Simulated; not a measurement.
FeCo$_{3}$: single-point calculation

- system: FeCo$_{3}$ (Pm-3m, 4 atoms in the cell)
- method: DFT PBEsol, scalar-relativistic, plane waves, PAW, spin-polarised

The structure derives from a Materials Project entry. It belongs to a series of runs on one base structure; here: mixing beta: 1.0. Figures and captions count atoms from 1; the log counts them from 0 in places.

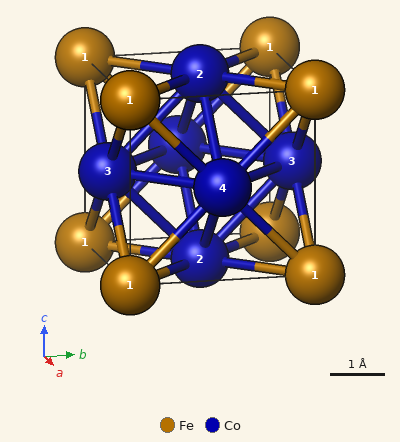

The structure as given in the input (ball-and-stick view of the cell of the calculation, seen slightly off an axis; atoms are numbered from 1 in the order of the input). An atom can appear more than once, as a periodic image. Near neighbours in the periodic cell (some may lie outside the picture): Fe has 12 Co at 2.50 Å; Co has 8 Co at 2.50 Å and 4 Fe at 2.50 Å.

## Key numbers

| quantity | value |
| --- | --- |
| outcome | converged |
| space group (tolerance 0.01 Å) | Pm-3m (221) |
| electrons treated | 67 |
| free energy | −19727.6912 eV |
| Fermi energy | 18.388 eV |
| gap on the k-point mesh | none (metallic) |
| net moment of the cell | 7.37 μB |
| integrated absolute moment | 7.86 μB |
| pressure | −8.48 GPa |
| largest force (length of the vector) | under 0.001 eV/Å |
| hardware | 1 thread of Oxide Virtual Turin-like (Zen 5), 32 GiB of memory available, shared host |
| wall time | 31 s |
| peak memory | 0.54 GiB |

## Notes

The cell is under a tension of 8.5 GPa at this level, so it is not at its equilibrium volume.

## Input
```yaml
crystal:
  lattice:
    - [3.53570262, 0.0, 0.0]
    - [0.0, 3.53570262, 0.0]
    - [0.0, 0.0, 3.53570262]
  atoms:
    - { symbol: Fe, position: [0.0, 0.0, 0.0], spin: 2.85 }
    - { symbol: Co, position: [0.5, 0.5, 0.0], spin: 1.83 }
    - { symbol: Co, position: [0.5, 0.0, 0.5], spin: 1.83 }
    - { symbol: Co, position: [0.0, 0.5, 0.5], spin: 1.83 }
basis:
  ecutwfc: 420
kpoints:
  mp_grid: { grid: [12, 12, 12] }
hamiltonian:
  xc: pbesol
scf:
  occupations: { method: gaussian, width: 0.1 }
  mixing: { beta: 1.0 }
  max_iter: 120
  lower_state_search: "off"
  initial_density: { chi_scale: 0, normalization: atom }
output:
  forces: true
  stress: true
  eigenvalues: true
  populations: true
magnetization:
  spin_polarized: true
```

Launched with:
```bash
dft run input.yaml --threads 1 --pin off --max-ram 2560MiB --backend cpu --events-out ev --progress --plain --runs-dir out
```

## Log
```
Engine: dft, x86_64-unknown-linux-gnu
Pseudopotentials: kind: paw
Pseudopotential: Fe, paw, valence charge 16, recommended cutoff 420 eV (normal), Fe.paw
Pseudopotential: Co, paw, valence charge 17, recommended cutoff 420 eV (normal), Co.paw
Functional definition: PBEsol
  exchange = pbesol_x
  correlation = pbesol_c
Crystal: 4 atoms, lattice volume = 44.201 Å³
Basis set: ecut = 420 eV, 847 PW (Γ), exchange–correlation on 48×48×48 points (8 copies of the dense FFT grid, shifted against one another)
Bands: 46, of which v1, the nominal top of the filled ones, is band 34 counted from 1 (33 counted from 0)
Symmetry: 48 space group operations
Space group: Pm-3m (ITA 221), of the structure as read, at distance tolerance 3.5e-5 Å
Magnetic group: BNS 221.92 (UNI 1594), of the structure as read, at distance tolerance 3.5e-5 Å
k-points: 84 of 1728
Non-local potential: Fe, projectors of the file, l = 0: 3, l = 1: 2, l = 2: 3, l = 3: 1
Non-local potential: Co, projectors of the file, l = 0: 3, l = 1: 2, l = 2: 3, l = 3: 1
PAW form: soft (Blöchl's): semilocal exchange-correlation on the pseudo side does not see the compensation charge
PAW frozen core: Fe, regenerated for the run's functional, and the local potential with it (the file was generated under x = pbe(κ = 0.804, μ = 0.2195149727645171), c = pbe(β = 0.06672455060314922))
PAW frozen core: Co, regenerated for the run's functional, and the local potential with it (the file was generated under x = pbe(κ = 0.804, μ = 0.2195149727645171), c = pbe(β = 0.06672455060314922))
PAW one-centre angular grid: Fe, 590 points (default); XC on 64 Gauss nodes
PAW one-centre angular grid: Co, 590 points (default); XC on 64 Gauss nodes
Initial density: superposition of atomic densities (neutral atoms: chi_scale 0, normalization atom)
Starting moments: Σ|m| = 8.34 μB on 4 of 4 sites
Initial wavefunctions: pseudopotential atomic-orbital guess
Functional: x = pbesol(κ = 0.804, μ = 0.12345679012345678), c = pbesol(β = 0.046)
iter 1 solved again at ethr=2.71e-3 eV; its pass at ethr=3.10e-3 eV (dr2=1.81e0 eV) is discarded
SCF iter   1: F=—  HF=-19727.559752 eV  |F-HF|=—  |Δ(HF+E_count)|=         —  Δρ=4.95e-2 (↑3.80e-2 ↓4.95e-2)  dr2=1.82e0  dr2_m=1.92e-1  M=7.235 μB ∫|m|=7.356 μB  β_m=1.00  ethr=2.71e-3  ⟨swp⟩=1.7  Hψ=33960  notcnv=0
preconditioner: auto → Kerker (q_TF=auto, 2.924 Å⁻¹)  [metal: Δε(μ)=0.002 eV  Ē_g=9.020 eV  σ=0.100 eV  W_gap=0.01  n_scr=18 (ndim 8)  ℏωp=33.0 eV  f_vac=0.000  D(μ)=4.94/eV (n_scr^D=80)]
spin=Collinear: Kerker preconditioning applied to the charge; magnetization (m = ρ↑ − ρ↓) channel mixes plain (no charge-response kernel on spin).
SCF iter   2: F=—  HF=-19729.119155 eV  |F-HF|=—  |Δ(HF+E_count)|=    1.56e0  Δρ=1.94e-1 (↑6.78e-2 ↓1.94e-1)  dr2=2.56e1  dr2_m=2.37e0  M=7.242 μB ∫|m|=7.618 μB  β_m=1.00  ethr=2.71e-3  ⟨swp⟩=3.2  Hψ=16801  notcnv=0
SCF iter   3: F=—  HF=-19728.413620 eV  |F-HF|=—  |Δ(HF+E_count)|=   7.06e-1  Δρ=2.00e-1 (↑6.40e-2 ↓2.00e-1)  dr2=2.43e1  dr2_m=2.77e0  M=5.828 μB ∫|m|=6.307 μB  β_m=1.00  ethr=2.71e-3  ⟨swp⟩=3.0  Hψ=16552  notcnv=0  defer=780
SCF iter   4: F=—  HF=-19727.629459 eV  |F-HF|=—  |Δ(HF+E_count)|=   7.84e-1  Δρ=4.31e-2 (↑2.17e-2 ↓4.31e-2)  dr2=6.19e-1  dr2_m=3.20e-1  M=6.529 μB ∫|m|=6.915 μB  β_m=1.00  ethr=2.71e-3  ⟨swp⟩=2.5  Hψ=11936  notcnv=0  defer=788
SCF iter   5: F=—  HF=-19727.693287 eV  |F-HF|=—  |Δ(HF+E_count)|=   6.38e-2  Δρ=3.77e-2 (↑3.77e-2 ↓1.53e-2)  dr2=2.12e-1  dr2_m=2.56e-1  M=7.115 μB ∫|m|=7.525 μB  β_m=1.00  ethr=9.23e-4  ⟨swp⟩=2.3  Hψ=13168  notcnv=0  defer=793
SCF iter   6: F=—  HF=-19727.716097 eV  |F-HF|=—  |Δ(HF+E_count)|=   2.28e-2  Δρ=2.00e-2 (↑2.00e-2 ↓1.17e-2)  dr2=2.17e-1  dr2_m=4.82e-2  M=7.290 μB ∫|m|=7.753 μB  β_m=1.00  ethr=3.16e-4  ⟨swp⟩=1.5  Hψ=8837  notcnv=0  defer=793
SCF iter   7: F=—  HF=-19727.699073 eV  |F-HF|=—  |Δ(HF+E_count)|=   1.70e-2  Δρ=1.09e-2 (↑1.09e-2 ↓7.17e-3)  dr2=1.10e-1  dr2_m=8.29e-3  M=7.360 μB ∫|m|=7.845 μB  β_m=1.00  ethr=3.16e-4  ⟨swp⟩=2.1  Hψ=8546  notcnv=0  defer=793
Mixer restart at iter 7: flushing history
spin-set hold released at iteration 7 (site moments contracting): the magnetisation degrees of freedom join the quasi-Newton model from the next iteration; the mixer history was flushed
SCF iter   8: F=—  HF=-19727.912412 eV  |F-HF|=—  |Δ(HF+E_count)|=   2.13e-1  Δρ=6.92e-2 (↑3.47e-2 ↓6.92e-2)  dr2=4.03e0  dr2_m=2.55e-1  M=7.034 μB ∫|m|=7.515 μB  β_m=0.28  ethr=1.64e-4  ⟨swp⟩=2.7  Hψ=14486  notcnv=0  defer=786  recentre
SCF iter   9: F=—  HF=-19727.692791 eV  |F-HF|=—  |Δ(HF+E_count)|=   2.20e-1  Δρ=6.99e-3 (↑6.99e-3 ↓4.79e-3)  dr2=4.01e-2  dr2_m=5.09e-3  M=7.358 μB ∫|m|=7.843 μB  β_m=0.38  ethr=1.64e-4  ⟨swp⟩=2.5  Hψ=14986  notcnv=0  defer=785
SCF iter  10: F=—  HF=-19727.690737 eV  |F-HF|=—  |Δ(HF+E_count)|=   2.05e-3  Δρ=2.96e-3 (↑2.96e-3 ↓2.78e-3)  dr2=5.40e-4  dr2_m=3.11e-3  M=7.350 μB ∫|m|=7.837 μB  β_m=0.16  ethr=5.98e-5  ⟨swp⟩=1.5  Hψ=7578  notcnv=0  defer=785
SCF iter  11: F=—  HF=-19727.690977 eV  |F-HF|=—  |Δ(HF+E_count)|=   2.40e-4  Δρ=1.85e-3 (↑1.70e-3 ↓1.85e-3)  dr2=4.90e-5  dr2_m=1.26e-3  M=7.356 μB ∫|m|=7.845 μB  β_m=0.54  ethr=8.06e-7  ⟨swp⟩=2.0  Hψ=9522  notcnv=0  defer=785
SCF iter  12: F=—  HF=-19727.691246 eV  |F-HF|=—  |Δ(HF+E_count)|=   2.69e-4  Δρ=6.48e-4 (↑1.20e-4 ↓6.48e-4)  dr2=1.87e-4  dr2_m=5.66e-5  M=7.365 μB ∫|m|=7.858 μB  β_m=0.60  ethr=7.31e-8  ⟨swp⟩=2.0  Hψ=12338  notcnv=0  defer=785
SCF iter  13: F=—  HF=-19727.691239 eV  |F-HF|=—  |Δ(HF+E_count)|=   6.78e-6  Δρ=5.35e-5 (↑4.98e-5 ↓5.35e-5)  dr2=5.60e-6  dr2_m=4.23e-7  M=7.367 μB ∫|m|=7.861 μB  β_m=0.75  ethr=7.31e-8  ⟨swp⟩=1.5  Hψ=8429  notcnv=0  defer=785
SCF iter  14: F=—  HF=-19727.691245 eV  |F-HF|=—  |Δ(HF+E_count)|=   5.94e-6  Δρ=1.53e-4 (↑2.90e-5 ↓1.53e-4)  dr2=1.20e-5  dr2_m=1.68e-6  M=7.367 μB ∫|m|=7.861 μB  β_m=0.75  ethr=8.35e-9  ⟨swp⟩=1.9  Hψ=8314  notcnv=0  defer=785
SCF iter  15: F=—  HF=-19727.691244 eV  |F-HF|=—  |Δ(HF+E_count)|=   5.98e-7  Δρ=3.61e-5 (↑1.15e-5 ↓3.61e-5)  dr2=3.97e-7  dr2_m=2.05e-7  M=7.366 μB ∫|m|=7.861 μB  β_m=0.73  ethr=8.35e-9  ⟨swp⟩=1.5  Hψ=7954  notcnv=0  defer=785
SCF iter  16: F=—  HF=-19727.691244 eV  |F-HF|=—  |Δ(HF+E_count)|=   2.30e-8  Δρ=1.25e-5 (↑5.34e-6 ↓1.25e-5)  dr2=1.28e-7  dr2_m=8.60e-9  M=7.367 μB ∫|m|=7.861 μB  β_m=0.86  ethr=5.92e-10  ⟨swp⟩=1.3  Hψ=7137  notcnv=0  defer=785
SCF iter  17: F=-19727.691244 eV  HF=-19727.691244 eV  |F-HF|=1.40e-9  |Δ(HF+E_count)|=   5.42e-9  Δρ=1.12e-6 (↑1.12e-6 ↓8.61e-7)  dr2=1.12e-9  dr2_m=1.37e-10  M=7.367 μB ∫|m|=7.861 μB  ethr=1.49e-10  ⟨swp⟩=8.4  Hψ=25825  notcnv=0
SCF 1 converged in 17 iterations: F = -19727.691244 eV  dr2 = 1.12e-9
  greatest PAW one-centre occupation: 1.002 electrons in one spin orbital (limit 2), on the Fe atom at site 0 (counted from 0), in its partial waves of l = 1
```

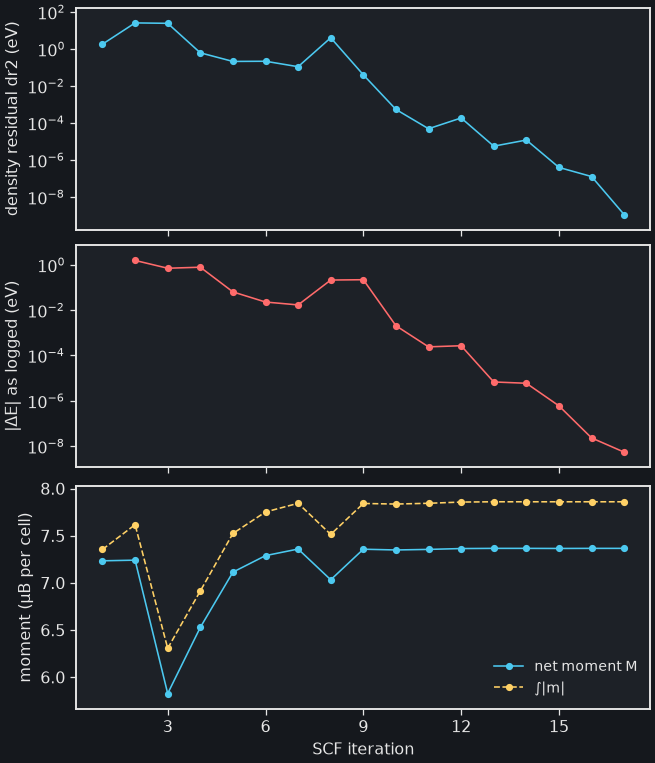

Convergence of the self-consistent field: density residual dr2, size of the energy change and magnetic moment against the SCF iteration. The residual falls unevenly and jumps up by a factor of two or more 4 times on the way down. The net moment goes from 7.2 to 7.4 μB per cell, with excursions between 5.8 and 7.4 on the way.

```
SCF converged after 17 iterations
Magnetization: 7.3667 μB (37.1833 up, 29.8167 down)
Absolute magnetization: 7.8625 μB (∫|ρ↑−ρ↓|, with the PAW one-centre terms)
Spin contamination: 0.1158 ħ² per cell (⟨S²⟩ above its minimum at these occupations)
Per-site moments (μB) at R_I (Å): [(2.5915284400904306, 1.0312992107801802), (1.6618003645561186, 1.0312992107801802), (1.6618003645561186, 1.0312992107801802), (1.6618003645561195, 1.0312992107801802)]
Free energy (F): -19727.691244 eV
Harris-Foulkes:  -19727.691244 eV  (|F-HF|=1.40e-9)
Internal energy: -19727.670155 eV  (E = F + TS)
E sigma→0 (E₀):  -19727.680700 eV
Entropy (-TS):   -0.021090 eV (-5.272 meV/atom)
Fermi energy:    18.387666 eV
--- Per-component energies (eV) ---
  E_band       = -956.589868
  E_kinetic    = 1710.485228
  E_local      = -10614.072078  (includes V_loc(G=0)·N_el)
  E_nonlocal   = 1588.226866
  E_hartree    = 4440.859359
  E_xc         = -589.763550
  E_vxc        = -764.152089  (∫ρ·V_xc dr)
  E_paw        = -5783.104248  (= ΣΔE_a)
  E_vpaw       = -1758.797250  (= ΣTr[D̂ρ^β])
  E_aug_tail   = 0.000982  (compensation charges beyond the density's cutoff)
  E_ewald      = -10481.047173
  E_core_change = 0.744459  (= ΣΔE_core)
  E_smearing   = -0.021090  (= −TS)
  E_closure    = 0.000000  (closes the sum)
  Σ components = -19727.691244   (vs F -19727.691244, Δ=0.00e0)
--- Forces (eV/Å), atoms counted from 1 ---
  atom   1  Fe     0.00000000     0.00000000     0.00000000
  atom   2  Co     0.00000000     0.00000000    -0.00000000
  atom   3  Co     0.00000000    -0.00000000     0.00000000
  atom   4  Co     0.00000000    -0.00000000     0.00000000
  max |Σ_I F_I| component: 2.67e-28 eV/Å
--- Stress (GPa, compression-positive) ---
       -8.476367       0.000000       0.000000
        0.000000      -8.476367       0.000000
        0.000000       0.000000      -8.476367
  P = ⅓ Tr σ = -8.4764 GPa (-84.764 kbar)
--- Band table (eV; the first three rows and the last of 168) ---
  k-point 0 ↑: bands = ["-77.3066", "-77.2555", "-77.2555", "-69.6635", "-40.7959", "-40.7959", "-40.7959", "-40.6270", "-40.6270", "-40.6270", "-40.5831", "-40.5831", "-40.5831", "-35.8343", "-35.8343", "-35.8343", "9.3912", "13.1054", "13.1054", "13.2410", "13.8283", "13.8283", "13.8283", "15.8213", "15.8213", "15.8213", "16.8662", "16.8662", "17.6232", "17.7078", "17.7078", "17.9860", "17.9860", "17.9860", "18.1951", "18.1951", "18.1951", "20.8100", "20.8100", "20.8100", "27.8876", "27.8876", "28.0095", "32.7926", "32.7926", "32.7926"]
  k-point 1 ↑: bands = ["-77.3059", "-77.2562", "-77.2555", "-69.6635", "-40.7940", "-40.7940", "-40.7927", "-40.6275", "-40.6275", "-40.6271", "-40.5865", "-40.5844", "-40.5844", "-35.8349", "-35.8344", "-35.8344", "9.4830", "13.1341", "13.1552", "13.2809", "13.8590", "13.8638", "13.8638", "15.7834", "15.8500", "15.8500", "16.8315", "16.8792", "17.5872", "17.6630", "17.6842", "17.8035", "17.8035", "17.9861", "18.0765", "18.0765", "18.1951", "20.3528", "21.1290", "21.1290", "27.9039", "27.9757", "28.5260", "32.4530", "32.4530", "32.5180"]
  k-point 2 ↑: bands = ["-77.3036", "-77.2584", "-77.2554", "-69.6635", "-40.7886", "-40.7886", "-40.7833", "-40.6293", "-40.6293", "-40.6275", "-40.5966", "-40.5877", "-40.5877", "-35.8364", "-35.8348", "-35.8348", "9.7551", "13.1926", "13.2980", "13.4085", "13.9497", "13.9704", "13.9704", "15.6737", "15.9361", "15.9361", "16.7324", "16.9178", "17.2936", "17.2936", "17.4674", "17.5332", "17.6312", "17.8957", "17.8957", "17.9864", "18.1953", "19.3100", "21.8811", "21.8811", "27.9557", "28.0204", "29.9736", "31.4147", "31.4147", "31.8524"]
  k-point 83 ↓: bands = ["-75.2555", "-75.2555", "-75.2555", "-66.6595", "-38.9126", "-38.7946", "-38.7946", "-38.7946", "-38.6275", "-38.6275", "-38.5994", "-38.5994", "-38.5994", "-32.9048", "-32.9048", "-32.9048", "14.2281", "14.2281", "14.2281", "14.3234", "17.3552", "17.3552", "17.3552", "17.5058", "17.5058", "17.5058", "17.6859", "17.6859", "18.0191", "18.1625", "18.1625", "18.1625", "19.6398", "19.6398", "19.6398", "20.0913", "20.0913", "20.0913", "20.2111", "20.2111", "25.7152", "25.7152", "25.7152", "25.9849", "39.2732", "39.2732"]
--- Löwdin populations: 4 sites ---
  site symbol       q [e]    m [muB]
     0     Fe     15.7855     2.6420
     1     Co     16.7683     1.6566
     2     Co     16.7683     1.6566
     3     Co     16.7683     1.6566
  spilling = 0.013576 (of n_electrons = 67.000000)
```

## File populations.tsv
```
# site	symbol	l	j	q_up	q_dn
# orbitals = lowdin
# n_electrons = 67.000000
# spilling = 0.013576
0	Fe	0_3S	-	0.993341	0.993819
0	Fe	0_4S	-	0.463007	0.486428
0	Fe	1_3P	-	2.998535	2.998303
0	Fe	2_3D	-	4.758893	2.093189
1	Co	0_3S	-	0.993692	0.993868
1	Co	0_4S	-	0.455544	0.494054
1	Co	1_3P	-	2.998795	2.998486
1	Co	2_3D	-	4.764436	3.069417
2	Co	0_3S	-	0.993692	0.993868
2	Co	0_4S	-	0.455544	0.494054
2	Co	1_3P	-	2.998795	2.998486
2	Co	2_3D	-	4.764436	3.069417
3	Co	0_3S	-	0.993692	0.993868
3	Co	0_4S	-	0.455544	0.494054
3	Co	1_3P	-	2.998795	2.998486
3	Co	2_3D	-	4.764436	3.069417
```

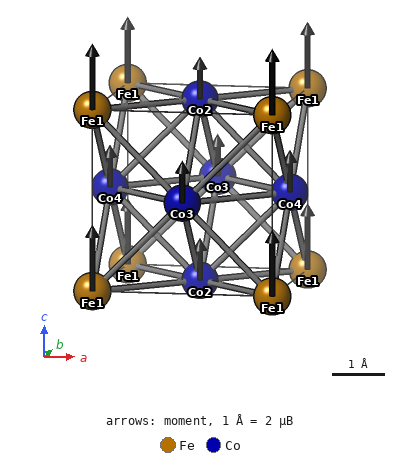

Magnetic moments of the sites as black arrows (ball-and-stick view of the cell of the calculation, seen slightly off an axis; atoms are numbered from 1 in the order of the input); small moments hardly show. The run is collinear, so the axis drawn is arbitrary. Site moments: Fe1 (2.59 μB); all 3 Co atoms (1.66 μB). They are counted near the atoms and needn't add up to the moment of the cell.

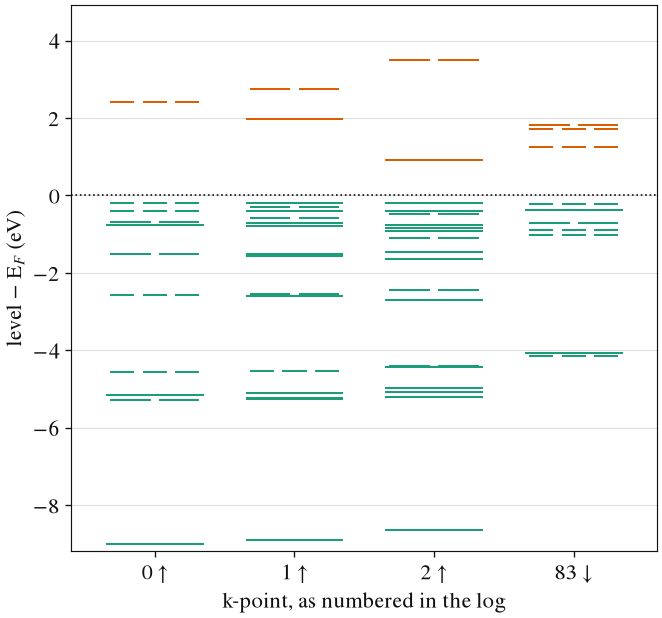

Kohn–Sham levels near the Fermi level (dotted) at the few k-points that the log prints; levels within 0.02 eV of each other stand side by side. The system is metallic on the full mesh.
